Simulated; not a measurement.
# CH6AlGa: one molecule under many settings

How do the results and run time of CH6AlGa respond when the settings are drawn wide?

Program: an electronic-structure code, Gaussian basis. Level of theory: the settings change from run to run. These are calculated values, not measurements.

**1. The geometry**

An earlier PBE0-D4 in a triple-zeta def2 set relaxation fixed the geometry.

9 atoms, charge 0, spin multiplicity 1.

Atoms are counted from 1 here; the program's logs count them from 0.

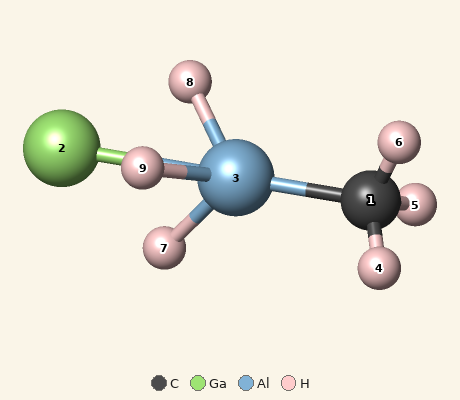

The geometry (carbon dark grey, gallium green, aluminium light blue, hydrogen pink); atoms are numbered from 1 in the order of the file.

**2. revPBE0/cc-pVTZ-DK**

Set apart from the defaults: the search for lower states set to off.

The input, in.yaml:

```yaml
crystal:
  periodic: [false, false, false]
  atoms:
    - {symbol: C, position_ang: [-1.076949, 1.117513, 0.124482]}
    - {symbol: Ga, position_ang: [2.015211, -2.076717, -0.235064]}
    - {symbol: Al, position_ang: [0.273510, -0.277459, -0.032600]}
    - {symbol: H, position_ang: [-0.616420, 2.090915, 0.313138]}
    - {symbol: H, position_ang: [-1.666891, 1.198385, -0.792368]}
    - {symbol: H, position_ang: [-1.764895, 0.907448, 0.947767]}
    - {symbol: H, position_ang: [1.511703, -0.363510, -1.171641]}
    - {symbol: H, position_ang: [0.006201, -1.918814, -0.301676]}
    - {symbol: H, position_ang: [1.407030, -0.723961, 1.130863]}
basis:
  gaussian: {orbitals: cc-pVTZ-DK}
hamiltonian: {xc: {name: revPBE0}}
scf: {lower_state_search: off}
output: {forces: true}
```

Started as:

```
> dft run in.yaml --threads 2 --pin off --events-out ev --progress --plain --max-ram 4352MiB
```

What it wrote, shortened:

```text
Functional definition: revPBE0
  name "revPBE0"
  cite "Zhang & Yang, Phys. Rev. Lett. 80, 890 (1998) doi:10.1103/PhysRevLett.80.890"
  cite "Adamo & Barone, J. Chem. Phys. 110, 6158 (1999) doi:10.1063/1.478522"
  cite "Perdew, Burke & Ernzerhof, Phys. Rev. Lett. 77, 3865 (1996) doi:10.1103/PhysRevLett.77.3865"
[...]
1235 factors; their error is unknown
[...]
mean field -60635.35297930 eV, -2228.3081218707 hartree, gradient 4.6e-6 eV, S^2 0.000000; 0 other end points of the search recorded, 0 dependent functions left out
[...]
reference -60635.35302173 eV, -2228.3081234302 hartree; 28, 28 occupied and 163, 163 virtual orbitals, 1235 factors
Total energy: -60635.35302173 eV, -2228.3081234302 hartree
Relativity: scalar
Atom 0 at    -1.076949     1.117513     0.124482 Å, force    -0.098261     0.101439     0.011418 eV/Å
Atom 1 at     2.015211    -2.076717    -0.235064 Å, force     0.107067    -0.110538    -0.012469 eV/Å
Atom 2 at     0.273510    -0.277459    -0.032600 Å, force     0.031900    -0.032721    -0.003817 eV/Å
Atom 3 at    -0.616420     2.090915     0.313138 Å, force    -0.010765     0.008993     0.000702 eV/Å
Atom 4 at    -1.666891     1.198385    -0.792368 Å, force    -0.009570     0.010087     0.002639 eV/Å
Atom 5 at    -1.764895     0.907448     0.947767 Å, force    -0.008977     0.011116     0.000086 eV/Å
Atom 6 at     1.511703    -0.363510    -1.171641 Å, force     0.025639     0.038890    -0.057113 eV/Å
Atom 7 at     0.006201    -1.918814    -0.301676 Å, force    -0.056762    -0.046175    -0.010038 eV/Å
Atom 8 at     1.407030    -0.723961     1.130863 Å, force     0.019729     0.018910     0.068591 eV/Å
Dipole moment:    -0.072124     0.074481     0.008389 e Å
Checks for a lower state left out: stability, starts, cluster_reference, orbital_swaps, neighbouring_geometries, increment
```

Run time: 4 s. Hardware: 2 threads of Arm Neoverse V1, shared host; peak memory 0.44 GiB.

Largest force 0.154 eV/Å, dipole 0.50 D.

**3. PBE0-DH/ANO-RCC-VTZP**

Set apart from the defaults: multiplicity 3, density fitting with def2-universal-jkfit, finite nuclei, the search for lower states set to light.

in.yaml: that of step 2 with these lines changed.

```diff
@@ -13,5 +13,5 @@
 basis:
-  gaussian: {orbitals: cc-pVTZ-DK}
-hamiltonian: {xc: {name: revPBE0}}
-scf: {lower_state_search: off}
-output: {forces: true}
+  gaussian: {orbitals: ANO-RCC-VTZP, fitting: {mean_field: def2-universal-jkfit}, nuclear_model: gaussian}
+magnetization: {spin_polarized: true, initial_magnetization: 2}
+hamiltonian: {xc: {name: PBE0-DH}}
+scf: {lower_state_search: light}
```

The command is unchanged.

What it wrote, shortened:

```text
Functional definition: PBE0-DH
  name "PBE0-DH"
  cite "Brémond & Adamo, J. Chem. Phys. 135, 024106 (2011) doi:10.1063/1.3604569"
  cite "Perdew, Burke & Ernzerhof, Phys. Rev. Lett. 77, 3865 (1996) doi:10.1103/PhysRevLett.77.3865"
[...]
577 factors; integrals over basis functions are off by at most 9.9e-1 eV
[...]
mean field -60618.70211780 eV, -2227.6962139969 hartree, gradient 2.6e-9 eV, S^2 2.007710; 6 other end points of the search recorded, 0 dependent functions left out
15 core orbitals not correlated: weight in the atoms' cores, before any rotation towards them, 1.000 or more for the frozen orbitals, at most 0.000 for the correlated occupied ones
reference -60618.70214942 eV, -2227.6962151593 hartree; 14, 12 occupied and 162, 164 virtual orbitals, 577 factors
second order -23.81052873 eV of doubles, -0.00000000 eV of singles
Total energy: -60621.67846552 eV, -2227.8055927582 hartree
Relativity: scalar
```

Wall time 3.8 min (2 threads of Arm Neoverse V1, shared host); peak memory 0.82 GiB.

⟨S²⟩ 2.008.

**4. wB97X/6-31G***

Set apart from the defaults: charge +1, multiplicity 2, restricted open-shell orbitals, coordinates scaled by 1.12, a grid of angular degree 23, high accuracy.

The input, in.yaml:

```yaml
crystal:
  periodic: [false, false, false]
  atoms:
    - {symbol: C, position_ang: [-1.206183, 1.251615, 0.139420]}
    - {symbol: Ga, position_ang: [2.257036, -2.325923, -0.263272]}
    - {symbol: Al, position_ang: [0.306331, -0.310754, -0.036512]}
    - {symbol: H, position_ang: [-0.690390, 2.341824, 0.350714]}
    - {symbol: H, position_ang: [-1.866918, 1.342191, -0.887452]}
    - {symbol: H, position_ang: [-1.976683, 1.016341, 1.061499]}
    - {symbol: H, position_ang: [1.693107, -0.407131, -1.312238]}
    - {symbol: H, position_ang: [0.006945, -2.149071, -0.337877]}
    - {symbol: H, position_ang: [1.575874, -0.810836, 1.266566]}
basis:
  gaussian: {orbitals: "6-31G*", final_grid: {core_spheres: 8, valence_spheres: 7, degree: 23}}
total_charge: 1
magnetization: {spin_polarized: false, initial_magnetization: 1}
hamiltonian: {xc: {name: wB97X}}
accuracy: high
```

Same command.

What it wrote, shortened:

```text
Functional definition: wB97X
  name "wB97X"
  cite "Chai & Head-Gordon, J. Chem. Phys. 128, 084106 (2008) doi:10.1063/1.2834918"
  cite "Becke, J. Chem. Phys. 107, 8554 (1997) doi:10.1063/1.475007"
[...]
  # The coefficients of nought are those of the uniform gas.
[...]
      + exact_x_lr(omega)
[...]
      + integral(e_c_pw_opposite_spin*poly(b97_u_opposite, 1, cos1, cos2, cos3, cos4))
1708 factors; integrals over basis functions are off by at most 4.5e-9 eV
411 factors; integrals over basis functions are off by at most 2.4e-9 eV
[...]
mean field -60091.53788278 eV, -2208.3232856849 hartree, gradient 4.8e-8 eV, S^2 0.750000; 6 other end points of the search recorded, 0 dependent functions left out
reference -60091.53787814 eV, -2208.3232855143 hartree; 28, 27 occupied and 53, 54 virtual orbitals, 1708 factors
Total energy: -60091.53787814 eV, -2208.3232855143 hartree
```

It took 8.5 s on 2 threads of Arm Neoverse V1, shared host; peak memory 0.4 GiB.

**5. B3LYP5/ANO-RCC-VTZP**

Set apart from the defaults: finite nuclei.

The input, in.yaml:

```yaml
crystal:
  periodic: [false, false, false]
  atoms:
    - {symbol: C, position_ang: [-1.076949, 1.117513, 0.124482]}
    - {symbol: Ga, position_ang: [2.015211, -2.076717, -0.235064]}
    - {symbol: Al, position_ang: [0.273510, -0.277459, -0.032600]}
    - {symbol: H, position_ang: [-0.616420, 2.090915, 0.313138]}
    - {symbol: H, position_ang: [-1.666891, 1.198385, -0.792368]}
    - {symbol: H, position_ang: [-1.764895, 0.907448, 0.947767]}
    - {symbol: H, position_ang: [1.511703, -0.363510, -1.171641]}
    - {symbol: H, position_ang: [0.006201, -1.918814, -0.301676]}
    - {symbol: H, position_ang: [1.407030, -0.723961, 1.130863]}
basis:
  gaussian: {orbitals: ANO-RCC-VTZP, nuclear_model: gaussian}
hamiltonian: {xc: {name: B3LYP5}}
```

Launched as before.

What it wrote, shortened:

```text
Functional definition: B3LYP5
  name "B3LYP5"
  cite "Stephens, Devlin, Chabalowski & Frisch, J. Phys. Chem. 98, 11623 (1994) doi:10.1021/j100096a001"
  cite "Becke, Phys. Rev. A 38, 3098 (1988) doi:10.1103/PhysRevA.38.3098"
  cite "Lee, Yang & Parr, Phys. Rev. B 37, 785 (1988) doi:10.1103/PhysRevB.37.785"
  cite "Vosko, Wilk & Nusair, Can. J. Phys. 58, 1200 (1980) doi:10.1139/p80-159"
[...]
1463 factors; their error is unknown
[...]
mean field -60637.35526267 eV, -2228.3817044276 hartree, gradient 1.6e-5 eV, S^2 0.000000; 0 other end points of the search recorded, 0 dependent functions left out
reference -60637.35555897 eV, -2228.3817153162 hartree; 28, 28 occupied and 163, 163 virtual orbitals, 1463 factors
Total energy: -60637.35555897 eV, -2228.3817153162 hartree
Relativity: scalar
```

Run time: 7.5 s. Hardware: 2 threads of Arm Neoverse V1, shared host; peak memory 0.42 GiB.

**6. wPBEh/x2c-TZVPPall**

Options: multiplicity 3, density fitting with cc-pVTZ-jkfit, a grid of angular degree 47, the search for lower states set to off.

in.yaml: that of step 5 with these lines changed.

```diff
@@ -13,3 +13,6 @@
 basis:
-  gaussian: {orbitals: ANO-RCC-VTZP, nuclear_model: gaussian}
-hamiltonian: {xc: {name: B3LYP5}}
+  gaussian: {orbitals: x2c-TZVPPall, fitting: {mean_field: cc-pVTZ-jkfit}, final_grid: {core_spheres: 20, valence_spheres: 16, degree: 47}}
+magnetization: {spin_polarized: true, initial_magnetization: 2}
+hamiltonian: {xc: {name: wPBEh}}
+scf: {lower_state_search: off}
+output: {forces: true}
```

Launched as before.

What it wrote, shortened:

```text
Functional definition: wPBEh
  name "wPBEh"
  cite "Heyd, Scuseria & Ernzerhof, J. Chem. Phys. 118, 8207 (2003) doi:10.1063/1.1564060"
  cite "Krukau, Vydrov, Izmaylov & Scuseria, J. Chem. Phys. 125, 224106 (2006) doi:10.1063/1.2404663"
  cite "Heyd & Scuseria, J. Chem. Phys. 120, 7274 (2004) doi:10.1063/1.1668634"
  cite "Ernzerhof & Perdew, J. Chem. Phys. 109, 3313 (1998) doi:10.1063/1.476928"
  cite "Perdew, Burke & Ernzerhof, Phys. Rev. Lett. 77, 3865 (1996) doi:10.1103/PhysRevLett.77.3865"
  parent pbe
[...]
587 factors; integrals over basis functions are off by at most 8.1e-1 eV
587 factors; integrals over basis functions are off by at most 1.8e-7 eV
[...]
mean field -60625.35706591 eV, -2227.9407788293 hartree, gradient 2.8e-6 eV, S^2 2.005987; 0 other end points of the search recorded, 0 dependent functions left out
[...]
Atom 0 at    -1.076949     1.117513     0.124482 Å, force    -0.285603     0.332483     0.109734 eV/Å
Atom 1 at     2.015211    -2.076717    -0.235064 Å, force    -0.558431     0.774121     0.425880 eV/Å
Atom 2 at     0.273510    -0.277459    -0.032600 Å, force     0.338312    -0.561225    -0.428739 eV/Å
Atom 3 at    -0.616420     2.090915     0.313138 Å, force     0.059723    -0.103422    -0.025714 eV/Å
Atom 4 at    -1.666891     1.198385    -0.792368 Å, force     0.115459    -0.106644     0.009795 eV/Å
Atom 5 at    -1.764895     0.907448     0.947767 Å, force     0.087920    -0.073075    -0.040408 eV/Å
Atom 6 at     1.511703    -0.363510    -1.171641 Å, force     0.011222     0.160475    -0.128308 eV/Å
Atom 7 at     0.006201    -1.918814    -0.301676 Å, force    -0.193766    -0.059150    -0.008749 eV/Å
Atom 8 at     1.407030    -0.723961     1.130863 Å, force     0.425164    -0.363563     0.086509 eV/Å
Dipole moment:    -0.237656     0.241800     0.020997 e Å
Checks for a lower state left out: stability, starts, cluster_reference, orbital_swaps, neighbouring_geometries, increment
```

It took 17 s on 2 threads of Arm Neoverse V1, shared host; peak memory 0.61 GiB.

Largest force 1.045 eV/Å, dipole 1.63 D, ⟨S²⟩ 2.006.

**7. rPW86-PBE/aug-pcseg-2**

This run has charge +1, multiplicity 2, atoms shaken by 0.08 Å, D3(BJ) dispersion, relativity set to none, the search for lower states set to light.

The input, in.yaml:

```yaml
crystal:
  periodic: [false, false, false]
  atoms:
    - {symbol: C, position_ang: [-1.038503, 1.104505, 0.077585]}
    - {symbol: Ga, position_ang: [1.791351, -1.962215, -0.254064]}
    - {symbol: Al, position_ang: [0.218324, -0.097597, 0.094156]}
    - {symbol: H, position_ang: [-0.596788, 2.007694, 0.462470]}
    - {symbol: H, position_ang: [-1.631268, 1.121682, -0.703958]}
    - {symbol: H, position_ang: [-1.830790, 0.869682, 0.962794]}
    - {symbol: H, position_ang: [1.489858, -0.377744, -1.163937]}
    - {symbol: H, position_ang: [-0.148690, -1.858154, -0.342651]}
    - {symbol: H, position_ang: [1.386420, -0.767856, 1.124919]}
basis:
  gaussian: {orbitals: aug-pcseg-2}
total_charge: 1
magnetization: {spin_polarized: true, initial_magnetization: 1}
hamiltonian: {xc: {name: rPW86-PBE}, dispersion: d3bj, pseudopotentials: {relativity: none}}
scf: {lower_state_search: light}
```

Launched as before.

What it wrote:

```text
Functional definition: rPW86-PBE
  name "rPW86-PBE"
  cite "Murray, Lee & Langreth, J. Chem. Theory Comput. 5, 2754 (2009) doi:10.1021/ct900365q"
  cite "Perdew, Burke & Ernzerhof, Phys. Rev. Lett. 77, 3865 (1996) doi:10.1103/PhysRevLett.77.3865"
  parent pbe
  exchange = rpw86_x
  correlation = pbe_c
1330 factors; their error is unknown
mean field evaluation 1: about -60108.6786 eV, gradient 7.4e1 eV
mean field evaluation 2: about -59863.9238 eV, gradient 1.5e2 eV
mean field evaluation 4: about -60128.4885 eV, gradient 2.8e1 eV
mean field evaluation 8: about -60134.6409 eV, gradient 4.0e-1 eV
mean field evaluation 16: about -60134.6031 eV, gradient 5.7e-3 eV
mean field -60134.60308699 eV, -2209.9059027488 hartree, gradient 8.2e-5 eV, S^2 0.752386; 2 other end points of the search recorded, 0 dependent functions left out
reference -60134.60322213 eV, -2209.9059077154 hartree; 28, 27 occupied and 265, 266 virtual orbitals, 1330 factors
Total energy: -60134.75885828 eV, -2209.9116272384 hartree
```

Run time: 36 s. Hardware: 2 threads of Arm Neoverse V1, shared host; peak memory 0.71 GiB.

⟨S²⟩ 0.752.

**8. r2SCAN0/def2-SVP**

Options: multiplicity 3, density fitting with cc-pVTZ-jkfit, D3(BJ) dispersion, the search for lower states set to off.

The input, in.yaml:

```yaml
crystal:
  periodic: [false, false, false]
  atoms:
    - {symbol: C, position_ang: [-1.076949, 1.117513, 0.124482]}
    - {symbol: Ga, position_ang: [2.015211, -2.076717, -0.235064]}
    - {symbol: Al, position_ang: [0.273510, -0.277459, -0.032600]}
    - {symbol: H, position_ang: [-0.616420, 2.090915, 0.313138]}
    - {symbol: H, position_ang: [-1.666891, 1.198385, -0.792368]}
    - {symbol: H, position_ang: [-1.764895, 0.907448, 0.947767]}
    - {symbol: H, position_ang: [1.511703, -0.363510, -1.171641]}
    - {symbol: H, position_ang: [0.006201, -1.918814, -0.301676]}
    - {symbol: H, position_ang: [1.407030, -0.723961, 1.130863]}
basis:
  gaussian: {orbitals: def2-SVP, fitting: {mean_field: cc-pVTZ-jkfit}}
magnetization: {spin_polarized: true, initial_magnetization: 2}
hamiltonian: {xc: {name: r2SCAN0}, dispersion: d3bj}
scf: {lower_state_search: off}
output: {forces: true}
```

Launched as before.

What it wrote, shortened:

```text
Warning: the engine holds no damping parameters fitted to this dispersion correction and functional, so the run takes those fitted to r2scan0 beside the three-body term, which d3bj leaves out (hamiltonian.dispersion, under Limitations)
Functional definition: r2SCAN0
  name "r2SCAN0"
  cite "Bursch, Neugebauer, Ehlert & Grimme, J. Chem. Phys. 156, 134105 (2022) doi:10.1063/5.0086040"
  cite "Furness, Kaplan, Ning, Perdew & Sun, J. Phys. Chem. Lett. 11, 8208 (2020) doi:10.1021/acs.jpclett.0c02405"
  cite "Furness, Kaplan, Ning, Perdew & Sun, J. Phys. Chem. Lett. 11, 9248 (2020) doi:10.1021/acs.jpclett.0c03077"
  parent r2scan
[...]
587 factors; integrals over basis functions are off by at most 1.2e-1 eV
[...]
mean field -60093.64057267 eV, -2208.4005581132 hartree, gradient 1.4e-6 eV, S^2 2.007203; 0 other end points of the search recorded, 0 dependent functions left out
[...]
reference -60093.64058471 eV, -2208.4005585557 hartree; 29, 27 occupied and 65, 67 virtual orbitals, 587 factors
Total energy: -60093.69431561 eV, -2208.4025331296 hartree
Atom 0 at    -1.076949     1.117513     0.124482 Å, force    -0.068929    -0.052744    -0.009951 eV/Å
Atom 1 at     2.015211    -2.076717    -0.235064 Å, force    -1.047248     0.456200     0.043473 eV/Å
Atom 2 at     0.273510    -0.277459    -0.032600 Å, force     0.744895    -0.125246    -0.005266 eV/Å
Atom 3 at    -0.616420     2.090915     0.313138 Å, force     0.126215     0.058311     0.016410 eV/Å
Atom 4 at    -1.666891     1.198385    -0.792368 Å, force    -0.025228    -0.022396    -0.118464 eV/Å
Atom 5 at    -1.764895     0.907448     0.947767 Å, force    -0.037998    -0.057010     0.102165 eV/Å
Atom 6 at     1.511703    -0.363510    -1.171641 Å, force    -0.046954     0.145120    -0.060064 eV/Å
Atom 7 at     0.006201    -1.918814    -0.301676 Å, force     0.384075    -0.495406    -0.061128 eV/Å
Atom 8 at     1.407030    -0.723961     1.130863 Å, force    -0.028827     0.093171     0.092824 eV/Å
Dipole moment:    -0.188288     0.217350     0.024666 e Å
Checks for a lower state left out: stability, starts, cluster_reference, orbital_swaps, neighbouring_geometries, increment
```

It took 19 s on 2 threads of Arm Neoverse V1, shared host; peak memory 0.26 GiB.

Largest force 1.143 eV/Å, dipole 1.39 D, ⟨S²⟩ 2.007.

**9. SVWN5/def2-TZVPD**

This run has charge -1, multiplicity 2, restricted open-shell orbitals, the search for lower states set to full.

in.yaml: that of step 8 with these lines changed.

```diff
@@ -13,6 +13,6 @@
 basis:
-  gaussian: {orbitals: def2-SVP, fitting: {mean_field: cc-pVTZ-jkfit}}
-magnetization: {spin_polarized: true, initial_magnetization: 2}
-hamiltonian: {xc: {name: r2SCAN0}, dispersion: d3bj}
-scf: {lower_state_search: off}
-output: {forces: true}
+  gaussian: {orbitals: def2-TZVPD}
+total_charge: -1
+magnetization: {spin_polarized: false, initial_magnetization: 1}
+hamiltonian: {xc: {name: SVWN5}}
+scf: {lower_state_search: full}
```

Launched as before.

What it wrote, shortened:

```text
Functional definition: SVWN5
  name "SVWN5"
  cite "Dirac, Proc. Camb. Phil. Soc. 26, 376 (1930) doi:10.1017/S0305004100016108"
  cite "Slater, Phys. Rev. 81, 385 (1951) doi:10.1103/PhysRev.81.385"
  cite "Vosko, Wilk & Nusair, Can. J. Phys. 58, 1200 (1980) doi:10.1139/p80-159"
[...]
1120 factors; their error is unknown
[...]
mean field -59988.60202695 eV, -2204.5404627555 hartree, gradient 5.4e-6 eV, S^2 0.750000; 17 other end points of the search recorded, 0 dependent functions left out
reference -59988.60206376 eV, -2204.5404641082 hartree; 29, 28 occupied and 159, 160 virtual orbitals, 1120 factors
Total energy: -59988.60206376 eV, -2204.5404641082 hartree
```

Wall time 19 s (2 threads of Arm Neoverse V1, shared host); peak memory 0.51 GiB.

**10. r2SCANh/def2-mTZVPP**

This run has relativity set to scalar.

in.yaml: that of step 9 with these lines changed.

```diff
@@ -13,6 +13,4 @@
 basis:
-  gaussian: {orbitals: def2-TZVPD}
-total_charge: -1
-magnetization: {spin_polarized: false, initial_magnetization: 1}
-hamiltonian: {xc: {name: SVWN5}}
-scf: {lower_state_search: full}
+  gaussian: {orbitals: def2-mTZVPP}
+hamiltonian: {xc: {name: r2SCANh}, pseudopotentials: {relativity: scalar}}
+output: {forces: true}
```

Launched as before.

What it wrote, shortened:

```text
Functional definition: r2SCANh
  name "r2SCANh"
  cite "Bursch, Neugebauer, Ehlert & Grimme, J. Chem. Phys. 156, 134105 (2022) doi:10.1063/5.0086040"
  cite "Furness, Kaplan, Ning, Perdew & Sun, J. Phys. Chem. Lett. 11, 8208 (2020) doi:10.1021/acs.jpclett.0c02405"
  cite "Furness, Kaplan, Ning, Perdew & Sun, J. Phys. Chem. Lett. 11, 9248 (2020) doi:10.1021/acs.jpclett.0c03077"
  parent r2scan
[...]
996 factors; integrals over basis functions are off by at most 1.5e-3 eV
[...]
mean field -60529.46300786 eV, -2224.4167371953 hartree, gradient 7.8e-5 eV, S^2 0.000000; 0 other end points of the search recorded, 0 dependent functions left out
[...]
reference -60529.46302005 eV, -2224.4167376431 hartree; 28, 28 occupied and 79, 79 virtual orbitals, 996 factors
Total energy: -60529.46302005 eV, -2224.4167376431 hartree
Relativity: scalar
Atom 0 at    -1.076949     1.117513     0.124482 Å, force     0.009887    -0.010273    -0.001159 eV/Å
Atom 1 at     2.015211    -2.076717    -0.235064 Å, force    -0.101661     0.104977     0.011880 eV/Å
Atom 2 at     0.273510    -0.277459    -0.032600 Å, force     0.124002    -0.127830    -0.014547 eV/Å
Atom 3 at    -0.616420     2.090915     0.313138 Å, force    -0.043076    -0.017448    -0.005390 eV/Å
Atom 4 at    -1.666891     1.198385    -0.792368 Å, force     0.001542     0.020566     0.041967 eV/Å
Atom 5 at    -1.764895     0.907448     0.947767 Å, force     0.006029     0.033437    -0.032403 eV/Å
Atom 6 at     1.511703    -0.363510    -1.171641 Å, force    -0.025962    -0.033265     0.053369 eV/Å
Atom 7 at     0.006201    -1.918814    -0.301676 Å, force     0.049934     0.045105     0.009153 eV/Å
Atom 8 at     1.407030    -0.723961     1.130863 Å, force    -0.020696    -0.015271    -0.062871 eV/Å
Dipole moment:    -0.081100     0.083748     0.009435 e Å
```

Wall time 4 s (2 threads of Arm Neoverse V1, shared host).

Largest force 0.179 eV/Å, dipole 0.56 D.

**11. The runs in one table**

```csv
level,charge,multiplicity,geometry,functions,energy (eV),time
revPBE0/cc-pVTZ-DK,0,1,relaxed,191,-60635.353,4 s
PBE0-DH/ANO-RCC-VTZP,0,3,relaxed,191,-60621.678,3.8 min
wB97X/6-31G*,1,2,scaled,81,-60091.538,8.5 s
B3LYP5/ANO-RCC-VTZP,0,1,relaxed,191,-60637.356,7.5 s
wPBEh/x2c-TZVPPall,0,3,relaxed,205,-60625.357,17 s
rPW86-PBE/aug-pcseg-2,1,2,shaken,293,-60134.759,36 s
r2SCAN0/def2-SVP,0,3,relaxed,94,-60093.694,19 s
SVWN5/def2-TZVPD,-1,2,relaxed,188,-59988.602,19 s
r2SCANh/def2-mTZVPP,0,1,relaxed,107,-60529.463,4 s
```

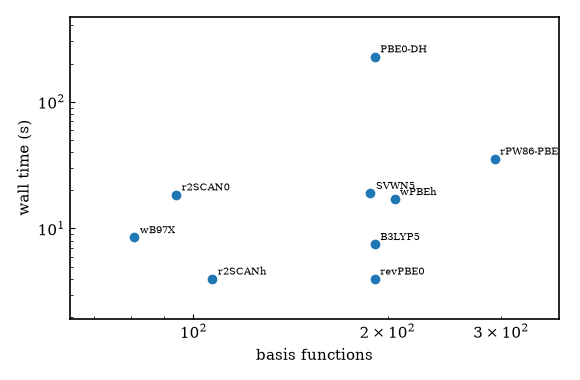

Wall time against the number of basis functions (shared host).

**12. What came out**

| quantity | value |
| --- | --- |
| runs | 9 |
| quickest | revPBE0/cc-pVTZ-DK, 4 s |
| slowest | PBE0-DH/ANO-RCC-VTZP, 3.8 min |
| spread of total energies, same state and geometry | 107.9 eV |
| dipole, same state and geometry | 0.50 to 0.56 D |

Run time spans a factor of 57, from revPBE0/cc-pVTZ-DK to PBE0-DH/ANO-RCC-VTZP. The jobs differ in tasks and options as well as level. The totals spread over 108 eV; they can't be compared across methods or bases. At the PBE0-D4/def2-TZVP geometry and in the same state, runs without warnings or point charges leave forces up to 0.18 eV/Å (r2SCANh/def2-mTZVPP).
